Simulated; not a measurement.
# Monte Carlo simulation of the spins in K₂NiO₂

K₂NiO₂, tetragonal, space group I4/mmm (No. 139), a = 3.953 Å and c = 12.838 Å. Classical Heisenberg spins (768 of them), simulated by Monte Carlo with exchange couplings computed with PBEsol with a Hubbard term (U − J = 6.0 eV on Ni, a chosen value on which the result depends).

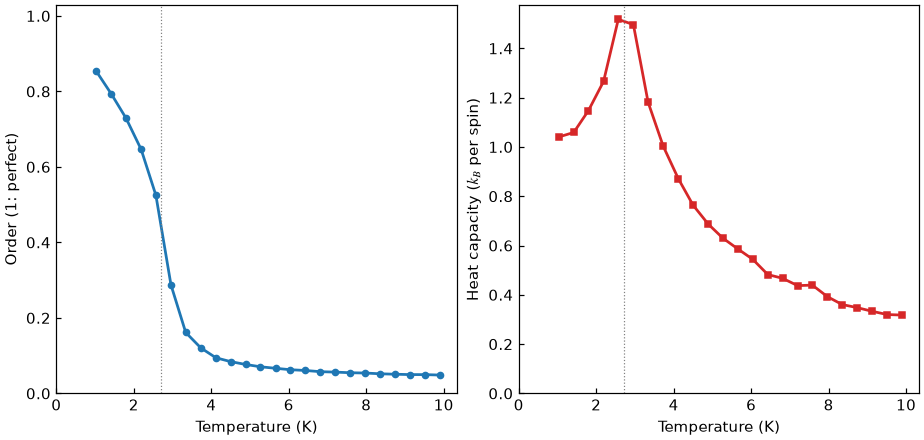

The heat capacity peaks near 2.7 K, where the antiferromagnetic order breaks down; the grid of temperatures makes this uncertain by some 0.4 K. Mean-field theory with the same couplings puts the transition at 8.6 K, about 220 % higher, because it leaves out the fluctuations of neighbouring spins. Couplings and temperature belong to the order that was computed; the real material may order differently. Above the peak a little order remains because the simulated piece of crystal is finite, and the scatter of the points is statistical. Towards low temperature the heat capacity tends to one k_B per spin, not to zero: the spins are classical vectors.

Run time: 35 min on 4 threads of Arm Neoverse V2, shared host (SCF, exchange couplings and bands, from a saved state, PBEsol+U, spin-polarised, K2NiO2, 10 atoms, k-mesh 10×10×5, cutoff 420 eV). The earlier runs whose files it reads are not counted.
